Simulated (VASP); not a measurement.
# Bands of PtS₂ along high-symmetry lines

PtS₂ (space group P3̄m1, No. 164); a = 3.543 Å and c = 5.039 Å. These bands were calculated in VASP with the LDA functional (a plane-wave cutoff of 350 eV and 9 × 9 × 4 k-points). Dots are the computed points. Zero is the top of the valence band.

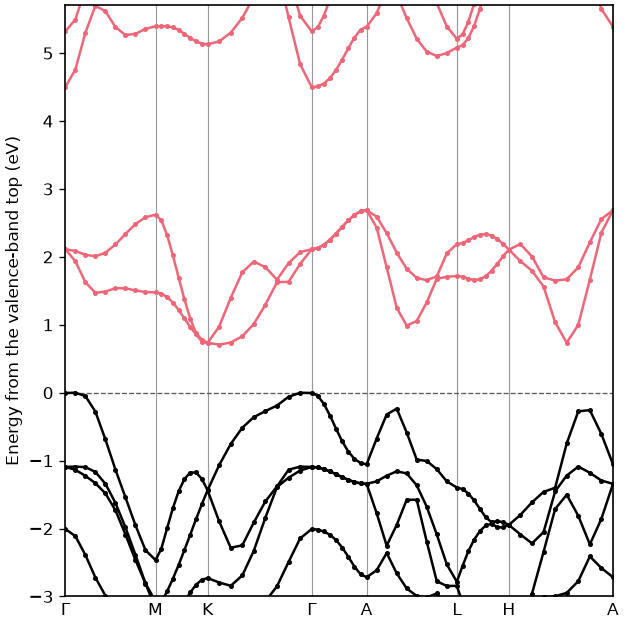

## Read from the plot

1. Where on the path does the valence band peak?
2. Where is the bottom of the conduction band?
3. Is the gap on this path direct, and how large is it?

## Answers

1. Between Γ and M (about 11 % of the way from Γ).
2. Between K and Γ (about 11 % of the way from K).
3. Indirect, 0.71 eV; the smallest vertical gap is 1.27 eV.

No spin–orbit coupling is included, which for Pt changes the bands noticeably.

Run time: 15 s on 4 MPI ranks of AMD EPYC 7R43 (Zen 3), shared host (VASP, SCF and bands, LDA, PtS2, 3 atoms, k-mesh 9×9×4, cutoff 350 eV).
